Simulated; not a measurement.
# SiHF (triplet): one geometry, many settings at a displaced geometry (v2)

Aim: run SiHF (triplet) at one geometry under a spread of methods and options, and see what each costs and gives.

Computed with an electronic-structure code, Gaussian basis. Level: the settings change from run to run.

37 further runs of the same task are left out: 14 for a known fault of the program, 12 that didn't finish, 11 set aside as unsound or not needed.

### Step 1. What is computed

The geometry is a PBE0/def2-TZVP stationary point (not a proven minimum) with its atoms shifted at random (size 0.100 Å).

3 atoms, charge 0, spin multiplicity 3.

Atoms are counted from 1 here; the program's logs count them from 0.

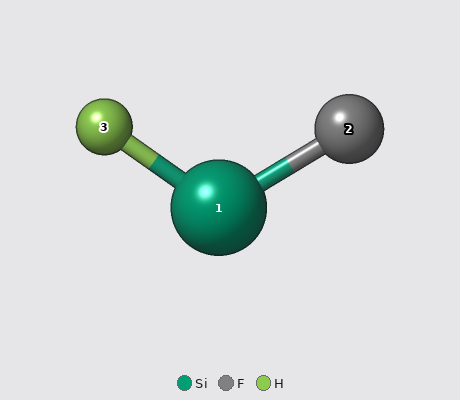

The structure; silicon teal, fluorine grey, hydrogen green; atoms are numbered from 1 in the order of the file.

### Step 2. CCSD(T) on ROHF/def2-SVPD

Input file in.yaml:

```yaml
crystal:
  periodic: [false, false, false]
  atoms:
    - {symbol: Si, position_ang: [0.066982, -0.102501, 0.609703]}
    - {symbol: F, position_ang: [-0.097892, 0.090048, -0.974186]}
    - {symbol: H, position_ang: [-0.021271, 1.158827, 1.373252]}
basis:
  gaussian: {orbitals: def2-SVPD}
magnetization: {spin_polarized: false, initial_magnetization: 2}
correlation: {method: ccsd_t, electrons: valence}
```

Command:

```
dft run in.yaml --threads 1 --pin off --events-out ev --progress --plain --max-ram 2393MiB
```

Output:

```text
Functional definition: HF
  name "HF"
  cite "Fock, Z. Phys. 61, 126 (1930) doi:10.1007/BF01340294"
  parent pbe
  exchange = exact_x
  correlation = 0
530 factors; integrals over basis functions are off by at most 1.1e-3 eV
mean field evaluation 1: about -10576.6279 eV, gradient 2.4e1 eV
mean field evaluation 2: about -10576.6316 eV, gradient 2.4e1 eV
mean field evaluation 4: about -10578.3067 eV, gradient 2.1e0 eV
mean field evaluation 8: about -10578.3748 eV, gradient 1.4e-1 eV
mean field evaluation 16: about -10578.3008 eV, gradient 2.1e0 eV
mean field evaluation 32: about -10574.8437 eV, gradient 1.4e-2 eV
mean field -10578.37500715 eV, -388.7481112327 hartree, gradient 1.8e-6 eV, S^2 2.000000; 0 other end points of the search recorded, 0 dependent functions left out
6 core orbitals not correlated: weight in the atoms' cores, before any rotation towards them, 1.000 or more for the frozen orbitals, at most 0.000 for the correlated occupied ones
reference -10578.37500715 eV, -388.7481112327 hartree; 7, 5 occupied and 42, 44 virtual orbitals, 530 factors
second order -7.13026860 eV of doubles, -0.02626102 eV of singles
cycle   1  -7.28131256 eV  change   -1.2e-1 eV  update   8.0e-2
cycle   2  -7.49860660 eV  change   -2.2e-1 eV  update   2.8e-2
cycle   3  -7.57884683 eV  change   -8.0e-2 eV  update   1.8e-2
cycle   4  -7.57733883 eV  change    1.5e-3 eV  update   6.5e-3
cycle   5  -7.57731505 eV  change    2.4e-5 eV  update   3.0e-3
cycle   6  -7.57898494 eV  change   -1.7e-3 eV  update   1.1e-3
cycle   7  -7.57901271 eV  change   -2.8e-5 eV  update   4.1e-4
cycle   8  -7.57898748 eV  change    2.5e-5 eV  update   1.6e-4
cycle   9  -7.57905453 eV  change   -6.7e-5 eV  update   6.1e-5
cycle  10  -7.57904217 eV  change    1.2e-5 eV  update   1.9e-5
cycle  11  -7.57904243 eV  change   -2.6e-7 eV  update   7.7e-6
perturbative correction -0.17129195 eV, -0.0062948630 hartree
Total energy: -10586.12534153 eV, -389.0329307677 hartree
```

Wall time 1.5 s (1 thread of Arm Neoverse V2, shared host).

From the report: correlation -7.7503 eV; T1 0.023; largest double amplitude 0.03.

### Step 3. BCCD(T) on UHF/def2-mTZVP

Input file in.yaml:

```yaml
crystal:
  periodic: [false, false, false]
  atoms:
    - {symbol: Si, position_ang: [0.066982, -0.102501, 0.609703]}
    - {symbol: F, position_ang: [-0.097892, 0.090048, -0.974186]}
    - {symbol: H, position_ang: [-0.021271, 1.158827, 1.373252]}
basis:
  gaussian: {orbitals: def2-mTZVP}
magnetization: {spin_polarized: true, initial_magnetization: 2}
correlation: {method: bccd_t, electrons: outside_noble_gas, diis_vectors: 12}
```

Launched as before.

Output:

```text
Functional definition: HF
  name "HF"
  cite "Fock, Z. Phys. 61, 126 (1930) doi:10.1007/BF01340294"
  parent pbe
  exchange = exact_x
  correlation = 0
366 factors; integrals over basis functions are off by at most 1.2e-3 eV
mean field evaluation 1: about -10582.4855 eV, gradient 1.8e1 eV
mean field evaluation 2: about -10582.4873 eV, gradient 1.8e1 eV
mean field evaluation 4: about -10584.0351 eV, gradient 2.4e0 eV
mean field evaluation 8: about -10584.1427 eV, gradient 1.5e-1 eV
mean field evaluation 16: about -10584.1176 eV, gradient 9.8e-1 eV
mean field evaluation 32: about -10580.5206 eV, gradient 8.4e-3 eV
mean field -10584.14327485 eV, -388.9600911606 hartree, gradient 1.6e-6 eV, S^2 2.003665; 0 other end points of the search recorded, 0 dependent functions left out
6 core orbitals not correlated: weight in the atoms' cores, before any rotation towards them, 1.000 or more for the frozen orbitals, at most 0.000 for the correlated occupied ones
reference -10584.14327485 eV, -388.9600911606 hartree; 7, 5 occupied and 31, 33 virtual orbitals, 366 factors
second order -6.81045381 eV of doubles, -0.00000000 eV of singles
cycle   1  -6.80631355 eV  change    4.1e-3 eV  update   7.4e-2
cycle   2  -7.00438278 eV  change   -2.0e-1 eV  update   2.8e-2
cycle   3  -7.07233766 eV  change   -6.8e-2 eV  update   1.6e-2
cycle   4  -7.06550510 eV  change    6.8e-3 eV  update   5.8e-3
cycle   5  -7.06522640 eV  change    2.8e-4 eV  update   2.9e-3
cycle   6  -7.06542951 eV  change   -2.0e-4 eV  update   1.0e-3
cycle   7  -7.06525278 eV  change    1.8e-4 eV  update   4.3e-4
cycle   8  -7.06531902 eV  change   -6.6e-5 eV  update   1.6e-4
cycle   9  -7.06537314 eV  change   -5.4e-5 eV  update   4.9e-5
cycle  10  -7.06537738 eV  change   -4.2e-6 eV  update   1.9e-5
cycle  11  -7.06537128 eV  change    6.1e-6 eV  update   7.0e-6
perturbative correction -0.20916516 eV, -0.0076866778 hartree
Total energy: -10591.41781128 eV, -389.2274254437 hartree
```

It took 1 s on 1 thread of Arm Neoverse V2, shared host.

From the report: ⟨S²⟩ of the determinant 2.004 (pure triplet: 2.00); correlation -7.2745 eV; largest double amplitude 0.04.

### Step 4. CCSD(T)/def2-SVP

Edit in.yaml of step 3 so:

```diff
@@ -7,4 +7,6 @@
 basis:
-  gaussian: {orbitals: def2-mTZVP}
+  gaussian: {orbitals: def2-SVP}
 magnetization: {spin_polarized: true, initial_magnetization: 2}
-correlation: {method: bccd_t, electrons: outside_noble_gas, diis_vectors: 12}
+hamiltonian: {xc: {name: PBE0}}
+correlation: {method: ccsd_t, electrons: outside_noble_gas}
+output: {forces: true}
```

Launched as before.

Output:

```text
Functional definition: PBE0
  name "PBE0"
  cite "Adamo & Barone, J. Chem. Phys. 110, 6158 (1999) doi:10.1063/1.478522"
  cite "Perdew, Burke & Ernzerhof, Phys. Rev. Lett. 77, 3865 (1996) doi:10.1103/PhysRevLett.77.3865"
  parent pbe
  parameter a = 0.25
  parameter kappa = 0.804
  parameter beta = 0.06672455060314922
  exchange = (1 - a)*pbe_x(kappa = kappa, mu = beta*pi^2/3) + a*exact_x
  correlation = pbe_c(beta = beta)
347 factors; integrals over basis functions are off by at most 1.0e-3 eV
mean field evaluation 1: about -10596.9692 eV, gradient 1.9e1 eV
mean field evaluation 2: about -10596.9843 eV, gradient 1.9e1 eV
mean field evaluation 4: about -10598.1424 eV, gradient 1.6e0 eV
mean field evaluation 8: about -10598.1606 eV, gradient 1.1e-1 eV
mean field evaluation 16: about -10598.1608 eV, gradient 1.2e-4 eV
mean field -10598.16076581 eV, -389.4752244520 hartree, gradient 4.6e-6 eV, S^2 2.001879; 0 other end points of the search recorded, 0 dependent functions left out
6 core orbitals not correlated: weight in the atoms' cores, before any rotation towards them, 1.000 or more for the frozen orbitals, at most 0.000 for the correlated occupied ones
reference -10577.70062321 eV, -388.7233280801 hartree; 7, 5 occupied and 24, 26 virtual orbitals, 347 factors
second order -7.10019271 eV of doubles, -0.22574602 eV of singles
cycle   1  -7.18476853 eV  change    1.3e-1 eV  update   8.0e-2
cycle   2  -7.38782633 eV  change   -2.0e-1 eV  update   3.1e-2
cycle   3  -7.44671873 eV  change   -5.9e-2 eV  update   8.4e-3
cycle   4  -7.44759857 eV  change   -8.8e-4 eV  update   2.2e-3
cycle   5  -7.44707228 eV  change    5.3e-4 eV  update   8.9e-4
cycle   6  -7.44716291 eV  change   -9.1e-5 eV  update   3.4e-4
cycle   7  -7.44711041 eV  change    5.2e-5 eV  update   1.4e-4
cycle   8  -7.44710625 eV  change    4.2e-6 eV  update   5.9e-5
cycle   9  -7.44712765 eV  change   -2.1e-5 eV  update   2.4e-5
cycle  10  -7.44712519 eV  change    2.5e-6 eV  update   7.1e-6
cycle  11  -7.44712613 eV  change   -9.4e-7 eV  update   3.1e-6
perturbative correction -0.15121014 eV, -0.0055568701 hartree
the calculation of the forces begins
Total energy: -10585.29895948 eV, -389.0025617876 hartree
Atom 0 at     0.066982    -0.102501     0.609703 Å, force     0.132976    -0.270866     1.116683 eV/Å
Atom 1 at    -0.097892     0.090048    -0.974186 Å, force    -0.127896     0.093047    -1.307005 eV/Å
Atom 2 at    -0.021271     1.158827     1.373252 Å, force    -0.005080     0.177819     0.190322 eV/Å
Dipole moment:     0.034184    -0.062376     0.297158 e Å
```

It took 2.6 s on 1 thread of Arm Neoverse V2, shared host.

From the report: ⟨S²⟩ of the determinant 2.002 (pure triplet: 2.00); correlation -7.5983 eV; T1 0.012; largest double amplitude 0.04. The orbitals are Kohn-Sham ones, so correlation energy and T1 don't compare with those on Hartree-Fock orbitals.

### Step 5. CCSD(T) on UHF/6-31G*

Edit in.yaml of step 4 so:

```diff
@@ -7,5 +7,4 @@
 basis:
-  gaussian: {orbitals: def2-SVP}
+  gaussian: {orbitals: "6-31G*"}
 magnetization: {spin_polarized: true, initial_magnetization: 2}
-hamiltonian: {xc: {name: PBE0}}
 correlation: {method: ccsd_t, electrons: outside_noble_gas}
```

Same command.

Output:

```text
Functional definition: HF
  name "HF"
  cite "Fock, Z. Phys. 61, 126 (1930) doi:10.1007/BF01340294"
  parent pbe
  exchange = exact_x
  correlation = 0
324 factors; integrals over basis functions are off by at most 1.1e-3 eV
mean field evaluation 1: about -10580.7907 eV, gradient 1.6e1 eV
mean field evaluation 2: about -10580.8167 eV, gradient 1.6e1 eV
mean field evaluation 4: about -10582.2555 eV, gradient 2.3e0 eV
mean field evaluation 8: about -10582.3516 eV, gradient 3.9e-1 eV
mean field evaluation 16: about -10581.8867 eV, gradient 9.7e0 eV
mean field evaluation 32: about -10578.5645 eV, gradient 1.1e-1 eV
mean field -10582.35531303 eV, -388.8943847758 hartree, gradient 2.5e-6 eV, S^2 2.003709; 0 other end points of the search recorded, 0 dependent functions left out
6 core orbitals not correlated: weight in the atoms' cores, before any rotation towards them, 1.000 or more for the frozen orbitals, at most 0.000 for the correlated occupied ones
reference -10582.35531303 eV, -388.8943847758 hartree; 7, 5 occupied and 23, 25 virtual orbitals, 324 factors
second order -6.12866794 eV of doubles, -0.00000000 eV of singles
cycle   1  -6.22696784 eV  change   -9.8e-2 eV  update   7.2e-2
cycle   2  -6.41529820 eV  change   -1.9e-1 eV  update   2.4e-2
cycle   3  -6.48159596 eV  change   -6.6e-2 eV  update   1.6e-2
cycle   4  -6.48051353 eV  change    1.1e-3 eV  update   5.1e-3
cycle   5  -6.47986849 eV  change    6.5e-4 eV  update   2.4e-3
cycle   6  -6.48066360 eV  change   -8.0e-4 eV  update   9.0e-4
cycle   7  -6.48071663 eV  change   -5.3e-5 eV  update   3.5e-4
cycle   8  -6.48073304 eV  change   -1.6e-5 eV  update   1.2e-4
cycle   9  -6.48078595 eV  change   -5.3e-5 eV  update   4.4e-5
cycle  10  -6.48077562 eV  change    1.0e-5 eV  update   1.4e-5
cycle  11  -6.48077638 eV  change   -7.6e-7 eV  update   5.3e-6
cycle  12  -6.48077649 eV  change   -1.1e-7 eV  update   1.7e-6
perturbative correction -0.12224294 eV, -0.0044923454 hartree
the calculation of the forces begins
Total energy: -10588.95833246 eV, -389.1370412643 hartree
Atom 0 at     0.066982    -0.102501     0.609703 Å, force     0.096613    -0.362415     0.580907 eV/Å
Atom 1 at    -0.097892     0.090048    -0.974186 Å, force    -0.081730     0.032954    -0.872095 eV/Å
Atom 2 at    -0.021271     1.158827     1.373252 Å, force    -0.014883     0.329461     0.291188 eV/Å
Dipole moment:     0.033591    -0.047503     0.311192 e Å
```

It took 1.3 s on 1 thread of Arm Neoverse V2, shared host.

From the report: ⟨S²⟩ of the determinant 2.004 (pure triplet: 2.00); correlation -6.6030 eV; T1 0.018; largest double amplitude 0.04.

### Step 6. CCSDT/cc-pVDZ

Input file in.yaml:

```yaml
crystal:
  periodic: [false, false, false]
  atoms:
    - {symbol: Si, position_ang: [0.066982, -0.102501, 0.609703]}
    - {symbol: F, position_ang: [-0.097892, 0.090048, -0.974186]}
    - {symbol: H, position_ang: [-0.021271, 1.158827, 1.373252]}
basis:
  gaussian: {orbitals: cc-pVDZ}
magnetization: {spin_polarized: false, initial_magnetization: 2}
hamiltonian: {xc: {name: B3LYP}, pseudopotentials: {relativity: scalar}}
correlation: {method: ccsdt, electrons: valence}
output: {forces: true}
```

The command is unchanged.

Output:

```text
Functional definition: B3LYP
  name "B3LYP"
  cite "Stephens, Devlin, Chabalowski & Frisch, J. Phys. Chem. 98, 11623 (1994) doi:10.1021/j100096a001"
  cite "Becke, Phys. Rev. A 38, 3098 (1988) doi:10.1103/PhysRevA.38.3098"
  cite "Lee, Yang & Parr, Phys. Rev. B 37, 785 (1988) doi:10.1103/PhysRevB.37.785"
  cite "Vosko, Wilk & Nusair, Can. J. Phys. 58, 1200 (1980) doi:10.1139/p80-159"
  parameter a0 = 0.2
  parameter ax = 0.72
  parameter ac = 0.81
  exchange = (1 - a0 - ax)*slater_x + ax*b88_x + a0*exact_x
  correlation = (1 - ac)*vwn_rpa_c + ac*lyp_c
656 factors; integrals over basis functions are off by at most 1.5e-7 eV
mean field evaluation 1: about -10624.7057 eV, gradient 2.8e1 eV
mean field evaluation 2: about -10624.7490 eV, gradient 2.8e1 eV
mean field evaluation 4: about -10626.0520 eV, gradient 5.1e0 eV
mean field evaluation 8: about -10626.1264 eV, gradient 2.1e-1 eV
mean field evaluation 16: about -10626.1268 eV, gradient 3.6e-5 eV
mean field -10626.12675743 eV, -390.5029556882 hartree, gradient 4.3e-6 eV, S^2 2.000000; 0 other end points of the search recorded, 0 dependent functions left out
6 core orbitals not correlated: weight in the atoms' cores, before any rotation towards them, 1.000 or more for the frozen orbitals, at most 0.000 for the correlated occupied ones
reference -10599.28002971 eV, -389.5163566417 hartree; 7, 5 occupied and 24, 26 virtual orbitals, 656 factors
second order -7.23251662 eV of doubles, -0.31117099 eV of singles
cycle   1  -7.35426099 eV  change    1.8e-1 eV  update   9.1e-2
cycle   2  -7.65412608 eV  change   -3.0e-1 eV  update   6.1e-2
cycle   3  -7.80215808 eV  change   -1.5e-1 eV  update   1.3e-2
cycle   4  -7.80803954 eV  change   -5.9e-3 eV  update   5.7e-3
cycle   5  -7.80429946 eV  change    3.7e-3 eV  update   3.1e-3
cycle   6  -7.80553032 eV  change   -1.2e-3 eV  update   1.2e-3
cycle   7  -7.80628778 eV  change   -7.6e-4 eV  update   5.6e-4
cycle   8  -7.80626924 eV  change    1.9e-5 eV  update   2.5e-4
cycle   9  -7.80616929 eV  change    1.0e-4 eV  update   1.2e-4
cycle  10  -7.80625458 eV  change   -8.5e-5 eV  update   5.1e-5
cycle  11  -7.80621136 eV  change    4.3e-5 eV  update   2.6e-5
cycle  12  -7.80620258 eV  change    8.8e-6 eV  update   1.2e-5
cycle  13  -7.80620688 eV  change   -4.3e-6 eV  update   5.3e-6
cycle  14  -7.80620474 eV  change    2.1e-6 eV  update   2.0e-6
cycle  15  -7.80620341 eV  change    1.3e-6 eV  update   1.1e-6
the calculation of the forces begins
mean field evaluation 32: about -10599.2250 eV, gradient 1.3e1 eV
Total energy: -10607.08623312 eV, -389.8032293259 hartree
Relativity: scalar
Atom 0 at     0.066982    -0.102501     0.609703 Å, force     0.234726    -0.541388     1.883119 eV/Å
Atom 1 at    -0.097892     0.090048    -0.974186 Å, force    -0.216889     0.215094    -2.136726 eV/Å
Atom 2 at    -0.021271     1.158827     1.373252 Å, force    -0.017837     0.326294     0.253607 eV/Å
Dipole moment:     0.031385    -0.049776     0.283246 e Å
```

It took 44 s on 1 thread of Arm Neoverse V2, shared host; peak memory 0.77 GiB.

From the report: correlation -7.8062 eV; T1 0.016; largest double amplitude 0.05. The orbitals are Kohn-Sham ones, so correlation energy and T1 don't compare with those on Hartree-Fock orbitals.

### Step 7. All runs side by side

```csv
level,correlated,functions,energy (eV),time
CCSD(T) on ROHF/def2-SVPD,valence,55,-10586.1253,1.5 s
BCCD(T) on UHF/def2-mTZVP,outside noble gas,44,-10591.4178,1 s
CCSD(T)/def2-SVP (on PBE0 orbitals),outside noble gas,37,-10585.2990,2.6 s
CCSD(T) on UHF/6-31G*,outside noble gas,36,-10588.9583,1.3 s
"CCSDT/cc-pVDZ (on B3LYP orbitals, relativity set)",valence,37,-10607.0862,44 s
```

### Step 8. Summary of results

| quantity | value |
| --- | --- |
| runs | 5 |
| quickest | BCCD(T) on UHF/def2-mTZVP, 1 s |
| slowest | CCSDT/cc-pVDZ (on B3LYP orbitals, relativity set), 44 s |

**Reading.** Total energies in different bases, with other cores or another treatment of relativity can't be set against each other. CCSDT/cc-pVDZ (on B3LYP orbitals, relativity set) took 43 times as long as BCCD(T) on UHF/def2-mTZVP; the jobs differ in more than the method.
